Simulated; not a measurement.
# SrEuTiNbO6 (F-43m): melt, quench and glass, part 4 of 4

What does a liquid and a glass of the formula of SrEuTiNbO6 (F-43m) look like? Random packing, a short run at 3794 K, a quench and a relaxation.

DFT PBE, scalar-relativistic, plane waves, PAW. The steps go on from the part before.

### 17 The glass on a finer mesh

Input file input.yaml:

```yaml
crystal:
  lattice:
    - [5.434234374, 0.0, 0.0]
    - [0.0, 5.434234374, 0.0]
    - [0.0, 0.0, 5.434234374]
  atoms:
    - { symbol: Eu, position: [0.4015967125, 0.6428835525, 0.0663275625], spin: 7.07 }
    - { symbol: Nb, position: [0.4053872826, 0.142661176, 0.5762987349] }
    - { symbol: O, position: [0.585920779, 0.9717170798, 0.3107081279] }
    - { symbol: O, position: [0.1129070706, 0.0661366183, 0.7139047755] }
    - { symbol: O, position: [0.3406386853, 0.4623859646, 0.4702054011] }
    - { symbol: O, position: [0.6180091731, 0.9170922399, 0.8036304218] }
    - { symbol: O, position: [0.796415198, 0.4093733149, 1.1120597276] }
    - { symbol: O, position: [0.051242398, 0.8882922642, 0.1576405514] }
    - { symbol: Sr, position: [0.8947018913, 0.6704772738, 0.5198779885] }
    - { symbol: Ti, position: [0.8111702584, 0.0871068532, 0.049400841] }
basis:
  ecutwfc: 420
kpoints:
  mp_grid: { grid: [2, 2, 2] }
hamiltonian:
  xc: pbe
scf:
  occupations: { method: gaussian, width: 0.05 }
  lower_state_search: "off"
  n_extra_bands: 70
output:
  forces: true
  stress: true
  eigenvalues: true
  populations: true
  hubbard: { sites: [{ species: Eu, l: f }] }
  dos: { projected: true, de: 0.05 }
  bader: true
  write_density: true
  write_potential: true
  elf: true
  volumetric_format: npy
magnetization:
  spin_polarized: true
checkpoint:
  read: start.run
  write: ck
  compress: false
  write_wavefunctions: false
  write_every: 100000
```

The run starts from a saved state of the same cell, the folder start.run.

Started as:

```
> dft run input.yaml --threads 8 --pin off --max-ram 14336MiB --backend cpu --events-out ev --progress --plain --runs-dir out
```

Output:

```text
Warning: checkpoint.read: spin seed differs: saved 3e293748800b…, current 700a3c7ab24d…; the loaded state replaces the seed-built initial guess (but the starting_ns of a DFT+U solve that opens without the state's occupation matrices), so the run may converge into the producing seed's basin, or, where the symmetry group that follows from this deck's starting moments and starting_ns does not hold the saved magnetisation, lose that magnetisation at its first build. Where atoms have moved since the state was saved, this difference can also decide whether moments are moved with them. A self-consistent run of this deck without the state starts from its starting moments and, under a DFT+U term, its starting_ns
Warning: RAYON_NUM_THREADS=8 ignored (pool sized by the plan → 8); use --threads N
Eu: projections on atomic orbitals take those of the free atom [Kr 4d10] 4f7 5s2 5p6 5d0 6s2, of charge +0.00 (hamiltonian.pseudopotentials.projection_atoms); the dataset's partial waves leave at most 1.0e-3 of an orbital's norm unspanned inside its sphere
scf.n_extra_bands = 70 over 44 filled bands (N_el = 88.0): the run solves 114 bands
Engine: dft, aarch64-unknown-linux-gnu
Pseudopotentials: kind: paw
Pseudopotential: Eu, paw, valence charge 17, recommended cutoff 420 eV (normal), Eu.paw
Pseudopotential: Nb, paw, valence charge 13, recommended cutoff 420 eV (normal), Nb.paw
Pseudopotential: O, paw, valence charge 6, recommended cutoff 420 eV (normal), O.paw
Pseudopotential: Sr, paw, valence charge 10, recommended cutoff 420 eV (normal), Sr.paw
Pseudopotential: Ti, paw, valence charge 12, recommended cutoff 420 eV (normal), Ti.paw
Functional definition: PBE
  parameter kappa = 0.804
  parameter beta = 0.06672455060314922
  exchange = pbe_x(kappa = kappa, mu = beta*pi^2/3)
  correlation = pbe_c(beta = beta)
Crystal: 10 atoms, lattice volume = 160.478 Å³
Basis set: ecut = 420 eV, 3119 PW (Γ), exchange–correlation on 80×80×80 points (8 copies of the dense FFT grid, shifted against one another)
Bands: 114, of which v1, the nominal top of the filled ones, is band 44 counted from 1 (43 counted from 0)
Symmetry: 1 space group operations
Space group: P1 (ITA 1), of the structure as read, at distance tolerance 5.4e-5 Å
Magnetic group: BNS 1.1 (UNI 1), of the structure as read, at distance tolerance 5.4e-5 Å
k-points: 8
Non-local potential: Eu, projectors of the file, l = 0: 3, l = 1: 2, l = 2: 2, l = 3: 3
Non-local potential: Nb, projectors of the file, l = 0: 3, l = 1: 2, l = 2: 2, l = 3: 1
Non-local potential: O, projectors of the file, l = 0: 2, l = 1: 2, l = 2: 1
Non-local potential: Sr, projectors of the file, l = 0: 3, l = 1: 2, l = 2: 2
Non-local potential: Ti, projectors of the file, l = 0: 3, l = 1: 2, l = 2: 3, l = 3: 1
PAW form: soft (Blöchl's): semilocal exchange-correlation on the pseudo side does not see the compensation charge
PAW one-centre angular grid: Eu, 590 points (default); XC on 64 Gauss nodes
PAW one-centre angular grid: Nb, 590 points (default); XC on 64 Gauss nodes
PAW one-centre angular grid: O, 110 points (default); XC on 64 Gauss nodes
PAW one-centre angular grid: Sr, 110 points (default); XC on 64 Gauss nodes
PAW one-centre angular grid: Ti, 590 points (default); XC on 64 Gauss nodes
Initial density: read from a saved state, or passed on in memory by an earlier SCF of this step, an earlier step, the calling program or the single point that the run made first
Stability of the state it starts from, as read at its close in the collinear treatment: not read negative (Ritz values of 1 − χ₀K, real part plus size of imaginary part, from 0.90 to 1.1, by its mixing steps under no symmetry); its run was given moments
Starting moments: Σ|m| = 7.07 μB on 1 of 10 sites; this step starts from the density that it was given
Initial wavefunctions: pseudopotential atomic-orbital guess
Functional: x = pbe(κ = 0.804, μ = 0.2195149727645171), c = pbe(β = 0.06672455060314922)
iter 1 solved again at ethr=3.80e-4 eV; its pass at ethr=3.10e-3 eV (dr2=3.35e-1 eV) is discarded
SCF iter   1: F=—  HF=-22779.791337 eV  |F-HF|=—  |Δ(HF+E_count)|=         —  Δρ=1.26e-2 (↑1.26e-2 ↓6.21e-3)  dr2=3.17e-1  dr2_m=6.74e-2  M=6.005 μB ∫|m|=7.694 μB  β_m=0.30  ethr=3.80e-4  ⟨swp⟩=6.3  Hψ=13601  notcnv=0
preconditioner: auto → Resta (q_TF=auto, 2.468 Å⁻¹)  ε∞=2.3  [insulator: Δε(μ)=0.138 eV  Ē_g=21.575 eV  σ=0.050 eV  W_gap=0.95  n_scr=32 (ndim 8)  ℏωp=24.2 eV  f_vac=0.048  D(μ)=0.59/eV (n_scr^D=0)  ε∞_Penn≈2.3]
spin=Collinear: Resta preconditioning applied to the charge; magnetization (m = ρ↑ − ρ↓) channel mixes plain (no charge-response kernel on spin).
SCF iter   2: F=—  HF=-22779.877623 eV  |F-HF|=—  |Δ(HF+E_count)|=   8.63e-2  Δρ=3.86e-2 (↑3.86e-2 ↓4.38e-3)  dr2=2.98e0  dr2_m=5.26e-1  M=6.000 μB ∫|m|=6.846 μB  β_m=0.13  ethr=3.60e-4  ⟨swp⟩=3.2  Hψ=3473  notcnv=0  defer=130  recentre
preconditioner: auto → Kerker (q_TF=auto, 2.468 Å⁻¹)  [metal: Δε(μ)=0.013 eV  Ē_g=21.527 eV  σ=0.050 eV  W_gap=0.15  n_scr=32 (ndim 8)  ℏωp=24.2 eV  f_vac=0.051  D(μ)=11.84/eV (n_scr^D=122)]
spin=Collinear: Kerker preconditioning applied to the charge; magnetization (m = ρ↑ − ρ↓) channel mixes plain (no charge-response kernel on spin).
SCF iter   3: F=—  HF=-22779.780583 eV  |F-HF|=—  |Δ(HF+E_count)|=   9.70e-2  Δρ=9.84e-3 (↑9.84e-3 ↓5.11e-3)  dr2=1.86e-1  dr2_m=4.34e-2  M=6.000 μB ∫|m|=7.660 μB  β_m=0.08  ethr=3.60e-4  ⟨swp⟩=2.4  Hψ=2691  notcnv=0  defer=603
SCF iter   4: F=—  HF=-22779.772178 eV  |F-HF|=—  |Δ(HF+E_count)|=   8.41e-3  Δρ=3.94e-3 (↑3.94e-3 ↓3.86e-3)  dr2=3.78e-2  dr2_m=9.92e-3  M=6.000 μB ∫|m|=7.553 μB  β_m=0.26  ethr=2.11e-4  ⟨swp⟩=2.0  Hψ=1616  notcnv=0  defer=638
preconditioner: auto → Resta (q_TF=auto, 2.468 Å⁻¹)  ε∞=2.3  [insulator: Δε(μ)=0.070 eV  Ē_g=21.585 eV  σ=0.050 eV  W_gap=0.64  n_scr=32 (ndim 8)  ℏωp=24.2 eV  f_vac=0.050  D(μ)=3.27/eV (n_scr^D=18)  ε∞_Penn≈2.3]
spin=Collinear: Resta preconditioning applied to the charge; magnetization (m = ρ↑ − ρ↓) channel mixes plain (no charge-response kernel on spin).
SCF iter   5: F=—  HF=-22779.778874 eV  |F-HF|=—  |Δ(HF+E_count)|=   6.70e-3  Δρ=3.92e-3 (↑3.92e-3 ↓1.45e-3)  dr2=4.15e-2  dr2_m=5.61e-3  M=6.000 μB ∫|m|=7.487 μB  β_m=0.31  ethr=4.29e-5  ⟨swp⟩=2.2  Hψ=2165  notcnv=0  defer=637
SCF iter   6: F=—  HF=-22779.778326 eV  |F-HF|=—  |Δ(HF+E_count)|=   5.48e-4  Δρ=2.36e-3 (↑2.36e-3 ↓4.14e-4)  dr2=1.23e-2  dr2_m=1.98e-3  M=6.000 μB ∫|m|=7.528 μB  β_m=0.42  ethr=4.29e-5  ⟨swp⟩=1.6  Hψ=1700  notcnv=0  defer=640
SCF iter   7: F=—  HF=-22779.777712 eV  |F-HF|=—  |Δ(HF+E_count)|=   6.14e-4  Δρ=3.48e-4 (↑3.48e-4 ↓3.00e-4)  dr2=8.36e-4  dr2_m=2.39e-5  M=6.000 μB ∫|m|=7.566 μB  β_m=0.45  ethr=1.40e-5  ⟨swp⟩=1.1  Hψ=1089  notcnv=0  defer=640
SCF iter   8: F=—  HF=-22779.777934 eV  |F-HF|=—  |Δ(HF+E_count)|=   2.22e-4  Δρ=1.05e-3 (↑1.05e-3 ↓1.67e-4)  dr2=2.45e-3  dr2_m=3.95e-4  M=6.000 μB ∫|m|=7.584 μB  β_m=0.45  ethr=9.50e-7  ⟨swp⟩=1.8  Hψ=1349  notcnv=0  defer=640
SCF iter   9: F=—  HF=-22779.777834 eV  |F-HF|=—  |Δ(HF+E_count)|=   1.01e-4  Δρ=1.15e-4 (↑1.15e-4 ↓7.82e-5)  dr2=5.40e-5  dr2_m=2.39e-6  M=6.000 μB ∫|m|=7.569 μB  β_m=0.44  ethr=9.50e-7  ⟨swp⟩=1.8  Hψ=1270  notcnv=0  defer=640
SCF iter  10: F=—  HF=-22779.777848 eV  |F-HF|=—  |Δ(HF+E_count)|=   1.44e-5  Δρ=5.89e-5 (↑5.89e-5 ↓3.95e-5)  dr2=1.22e-5  dr2_m=1.10e-6  M=6.000 μB ∫|m|=7.570 μB  β_m=0.47  ethr=6.13e-8  ⟨swp⟩=1.6  Hψ=1530  notcnv=0  defer=672
SCF iter  11: F=—  HF=-22779.777852 eV  |F-HF|=—  |Δ(HF+E_count)|=   4.34e-6  Δρ=2.28e-5 (↑2.28e-5 ↓1.58e-5)  dr2=1.31e-6  dr2_m=1.59e-7  M=6.000 μB ∫|m|=7.569 μB  β_m=0.52  ethr=1.38e-8  ⟨swp⟩=1.8  Hψ=1332  notcnv=0  defer=672
SCF iter  12: F=—  HF=-22779.777854 eV  |F-HF|=—  |Δ(HF+E_count)|=   1.31e-6  Δρ=2.72e-5 (↑2.72e-5 ↓6.97e-6)  dr2=1.41e-6  dr2_m=2.71e-7  M=6.000 μB ∫|m|=7.569 μB  β_m=0.52  ethr=1.49e-9  ⟨swp⟩=2.0  Hψ=1468  notcnv=0  defer=672
SCF iter  13: F=-22779.777854 eV  HF=-22779.777854 eV  |F-HF|=1.95e-8  |Δ(HF+E_count)|=   1.88e-7  Δρ=5.59e-6 (↑5.59e-6 ↓3.91e-6)  dr2=8.69e-8  dr2_m=9.06e-9  M=6.000 μB ∫|m|=7.569 μB  ethr=1.14e-10  ⟨swp⟩=14.1  Hψ=14353  notcnv=0
SCF 1 converged in 13 iterations: F = -22779.777854 eV  dr2 = 8.69e-8
SCF converged after 13 iterations
Magnetization: 6.0000 μB (47.0000 up, 41.0000 down)
Absolute magnetization: 7.5705 μB (∫|ρ↑−ρ↓|, with the PAW one-centre terms)
Spin contamination: 0.7781 ħ² per cell (⟨S²⟩ above its minimum at these occupations)
Per-site moments (μB) at R_I (Å): [(6.458011480900005, 0.979756768429475), (-0.15773425658140403, 0.7445967598380067), (-0.01535572763471091, 0.8154501638573746), (0.00865437752560111, 0.7445967598380067), (-0.025135331438016884, 0.7689517702733877), (-0.03292897517027498, 0.7976497349165439), (-0.03748642276963929, 0.7366704191579276), (-0.023931005068551718, 0.7396594375396313), (-0.0020025584214377924, 1.0103828701295006), (0.023145539661243508, 0.7366704191579276)]
Free energy (F): -22779.777854 eV
Harris-Foulkes:  -22779.777854 eV  (|F-HF|=1.95e-8)
Internal energy: -22779.772881 eV  (E = F + TS)
E sigma→0 (E₀):  -22779.775367 eV
Entropy (-TS):   -0.004973 eV (-0.497 meV/atom)
Fermi energy:    10.003901 eV
--- Per-component energies (eV) ---
  E_band       = -529.483480
  E_kinetic    = 2318.693851
  E_local      = -7373.068075  (includes V_loc(G=0)·N_el)
  E_nonlocal   = 1079.211090
  E_hartree    = 2731.055276
  E_xc         = -1070.529292
  E_vxc        = -1269.815687  (∫ρ·V_xc dr)
  E_paw        = -14145.810942  (= ΣΔE_a)
  E_vpaw       = -746.633761  (= ΣTr[D̂ρ^β])
  E_aug_tail   = 0.014702  (compensation charges beyond the density's cutoff)
  E_ewald      = -6319.339491
  E_smearing   = -0.004973  (= −TS)
  E_closure    = -0.000000  (closes the sum)
  Σ components = -22779.777854   (vs F -22779.777854, Δ=0.00e0)
--- Forces (eV/Å), atoms counted from 1 ---
  atom   1  Eu    -0.34301411    -0.26794377    -0.04831055
  atom   2  Nb     0.18094388    -0.49296086     0.13931590
  atom   3  O      0.09756452    -0.03590842    -0.39715424
  atom   4  O     -0.59023057    -0.22084836     0.07825589
  atom   5  O      0.08926331     0.80675019    -0.02004190
  atom   6  O     -0.12236711     0.32180328    -0.03469596
  atom   7  O      0.17573163     0.42638126     0.18384555
  atom   8  O      0.20215721     0.13164385     0.50194413
  atom   9  Sr     0.06198092    -0.05289436    -0.16276355
  atom  10  Ti     0.24803782    -0.61616896    -0.24045162
  max |Σ_I F_I| component: 1.46e-4 eV/Å
--- Stress (GPa, compression-positive) ---
        0.835260       3.941452       0.526358
        3.941418      -0.111507      -1.729431
        0.526387      -1.729451       1.395268
  P = ⅓ Tr σ = 0.7063 GPa (7.063 kbar)
--- Band table (eV; the first three rows and the last of 16) ---
  k-point 0 ↑: bands = ["-48.3119", "-46.4925", "-31.2435", "-25.5302", "-24.6965", "-24.6689", "-24.6576", "-23.0855", "-22.8676", "-22.3691", "-10.7571", "-10.5488", "-10.3650", "-9.3918", "-9.2023", "-8.7001", "-8.6577", "-8.3829", "-7.9157", "-7.3981", "-7.1064", "-7.0031", "3.1861", "3.5246", "3.6794", "3.9611", "4.0086", "4.4880", "4.5807", "4.8616", "5.0468", "5.3375", "5.4585", "5.7987", "5.8493", "5.8720", "6.0951", "6.3475", "6.5261", "6.7902", "9.7027", "9.7572", "9.7918", "9.8151", "9.8351", "9.8676", "9.9063", "10.0140", "10.9842", "11.2065", "11.5392", "11.7349", "12.0410", "12.2452", "12.5496", "12.6851", "13.2762", "13.4727", "13.7776", "14.0437", "14.2605", "14.9053", "15.0547", "15.4896", "15.9388", "16.3030", "16.5301", "16.9625", "17.4416", "17.7669", "18.1083", "18.3570", "19.5520", "20.3709", "20.4645", "21.0285", "21.3650", "21.4212", "21.9312", "22.2249", "22.4240", "22.6191", "23.2216", "23.6834", "24.2360", "24.7404", "25.3986", "26.1924", "26.8147", "27.0888", "27.3376", "28.1246", "28.1843", "28.5542", "28.7261", "29.2051", "29.6556", "30.1553", "30.2600", "30.6010", "30.8597", "31.1289", "31.2079", "31.5684", "31.6828", "32.0568", "32.2908", "32.4585", "33.0092", "33.2460", "33.3901", "33.7577", "34.0487", "34.5894"]
[... 3 lines left out ...]
--- Löwdin populations: 10 sites ---
  site symbol       q [e]    m [muB]
     0     Eu     16.4756     6.6920
     1     Nb     11.8292    -0.5621
     2      O      6.6872    -0.0195
     3      O      6.6655     0.0057
     4      O      6.6856    -0.0289
     5      O      6.7269    -0.0298
     6      O      6.7268    -0.0393
     7      O      6.7146    -0.0267
     8     Sr      8.2352    -0.0060
     9     Ti     10.7537     0.0262
  spilling = 0.005677 (of n_electrons = 88.000000)
--- Bader charges: 10 sites ---
  site symbol  charge [e]  shift [e]    m [muB]
     0     Eu      1.6790     0.0007     6.6727
     1     Nb      2.1110     0.0066    -0.5285
     2      O     -1.2620     0.0011    -0.0153
     3      O     -1.1820     0.0035    -0.0073
     4      O     -1.2800     0.0022    -0.0392
     5      O     -1.3058     0.0007    -0.0432
     6      O     -1.2651     0.0031    -0.0407
     7      O     -1.2072     0.0028    -0.0194
     8     Sr      1.5968     0.0001    -0.0078
     9     Ti      2.1151     0.0076     0.0286
  estimated error of the sums over rays = 5.4e-4 e
--- Occupation matrices: 1 shell (Löwdin-built; ε = 2.00e-2, provisional) ---
  Eu0 f_4F: site group C1 (1)
  Eu0 f_4F up     Tr n = 6.7371  λ = 0.873 0.936 0.968 0.983 0.989 0.993 0.995  [y(3x2-y2) 0.56 A(1.00) | yz2 0.54 A(1.00) | 5× z(x2-y2) 0.20 A(1.00)]
  Eu0 f_4F dn     Tr n = 0.0616  λ = 0.002 0.005 0.005 0.008 0.010 0.014 0.017  [7× z3 0.14 A(1.00)]
  Tr n, λ and their labels are of the run-group-symmetrised matrices; stabiliser: 1 of 2 elements of G0×{1,Θ} (closed), max defect 8.3e-16 at τ = 4.2e-3
```

Wall time 15 s (8 threads of Arm Neoverse V2, shared host); peak memory 0.98 GiB.

Result: volume 16.048 Å³/atom, pressure 0.71 GPa, mesh gap 0.05 eV, spin moments in the atoms' spheres Eu 6.46; Nb -0.16 μB.

States per cell in windows of 1 eV (zero at the valence-band top), total and by projection:

| from | to | up | down | O 2p | Ti 3d | Nb 4d | Eu 4f | Eu 5d |
| --- | --- | --- | --- | --- | --- | --- | --- | --- |
| -7 | -6 | 3.47 | 3.75 | 4.98 | 0.42 | 1.18 | 0.01 | 0.19 |
| -6 | -5 | 4.53 | 4.26 | 6.51 | 0.73 | 0.78 | 0.02 | 0.28 |
| -5 | -4 | 5.73 | 5.73 | 9.57 | 0.66 | 0.32 | 0.06 | 0.30 |
| -4 | -3 | 3.88 | 3.91 | 6.99 | 0.24 | 0.11 | 0.06 | 0.11 |
| -3 | -2 | 0.38 | 0.34 | 0.68 | 0.01 | 0.01 | 0.01 | 0.01 |
| -2 | -1 | 0.00 | 0.00 | 0.00 | 0.00 | 0.00 | 0.00 | 0.00 |
| -1 | 0 | 7.00 | 1.00 | 0.29 | 0.11 | 0.53 | 6.63 | 0.09 |
| 0 | 1 | 1.45 | 0.99 | 0.34 | 0.84 | 0.64 | 0.18 | 0.11 |
| 1 | 2 | 3.56 | 3.15 | 1.08 | 2.45 | 2.06 | 0.06 | 0.39 |
| 2 | 3 | 4.00 | 3.90 | 1.36 | 2.28 | 1.62 | 0.07 | 0.89 |
| 3 | 4 | 3.19 | 3.01 | 0.88 | 1.20 | 0.56 | 0.22 | 1.60 |

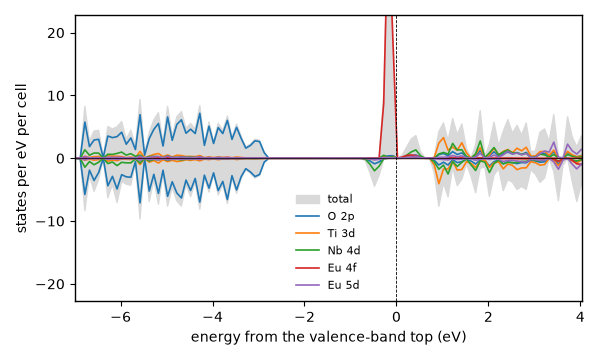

Total and projected density of states, spin up above the axis and spin down below, in bins of 0.1 eV; the range shown is -7 to 4.04617 eV. The tallest peak, 40 states per eV at -0.2 eV, runs off the scale.

The projection uses the shells of the potentials' files: it has no valence p orbitals on Eu, Nb, Sr, Ti, nor d on Sr, so such weight is missing from the shares.

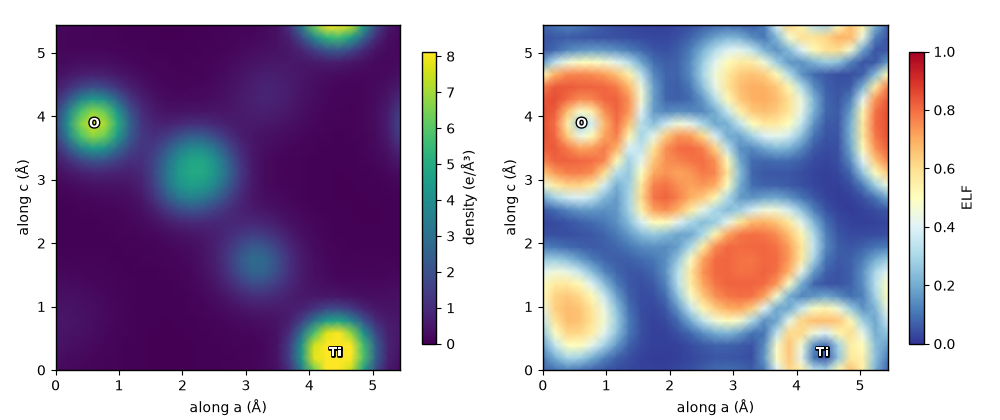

Density (left) and ELF (right) in a lattice plane of the grid's cell (edges 5.43 and 5.43 Å, at 0.066 of the third edge), which holds O and Ti. Only atoms in the plane are labelled; the density scale stops at 8.13 e/Å³. Both are smooth fields of the valence electrons: close to the nuclei they are not physical.

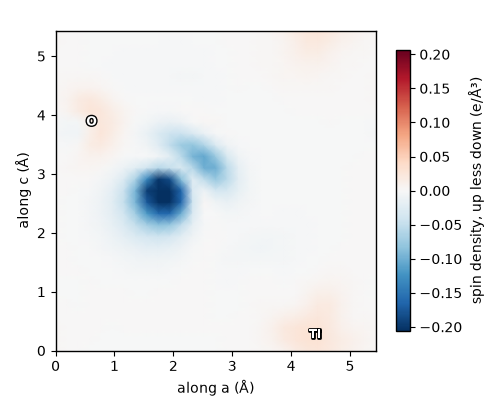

Spin density in a lattice plane of the grid's cell (edges 5.43 and 5.43 Å, at 0.066 of the third edge), which holds O and Ti.

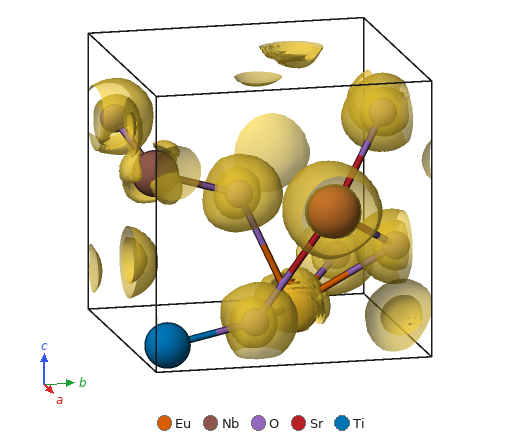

Surface of ELF = 0.79, drawn in one cell.

The highest ELF values outside the cores: 0.86 beside O, off the lines to its neighbours, 0.6 Å from O; 0.85 in the shell around O, 0.6 Å from O; 0.75 beside Nb, off the lines to its neighbours, 1.7 Å from Nb.

### 18 Summary of results

What follows sums up all 4 parts.

| quantity | value |
| --- | --- |
| liquid: length | 240 steps of 2 fs |
| liquid: temperature, first and last step | 3415 and 2945 K |
| liquid: temperature, second half | mean 3732 K, from 1554 to 6654 K |
| liquid: potential energy, second half | +294 meV/atom from this run's first step |
| quench: length | 240 steps of 2 fs |
| quench: temperature, first and last step | 3415 and 621 K |
| quench: temperature, second half | mean 1215 K, from 548 to 2581 K |
| quench: potential energy, second half | -316 meV/atom from this run's first step |
| glass over crystal | +253 meV/atom |
| volume of glass over crystal | 1.257 |
| gap on the mesh, glass and crystal | 0.05 eV, none (metal) |

In words: Liquid: Against a set 3794 K the second half averages 3732 K with a spread of 1045 K (in equilibrium 10 atoms would scatter by about 980 K, over a far longer run). Over the second half O atoms stand 1.2 Å (root mean square) from where they began, and the farthest move is 2.3 Å. No element travels much more than 1 Å, so the liquid hasn't yet diffused. Quench: The set-point goes from 3794 to 300 K in 480 fs, and the last tenth of the run averages 732 K. Such a rate, of order 10^16 K/s, is far beyond any furnace or quench, and the atoms lag the set-point. Over the second half O atoms stand 1.2 Å (root mean square) from where they began, and the farthest move is 2.1 Å. The glass lies 253 meV/atom above the crystal at +25.7 % in volume. It was relaxed at the zone centre and read on a 2×2×2 mesh, where it is no exact minimum (largest force component 0.81 eV/Å), and it is one small sample. The runs last under a picosecond at the zone centre alone, so the structures keep a memory of the random packing. No Hubbard term acts on the 4f shell of Eu, so its valence, moment and levels hold for this functional alone. The electronic state reached may lie above the lowest one, which would shift these energies. Spin–orbit coupling is left out.
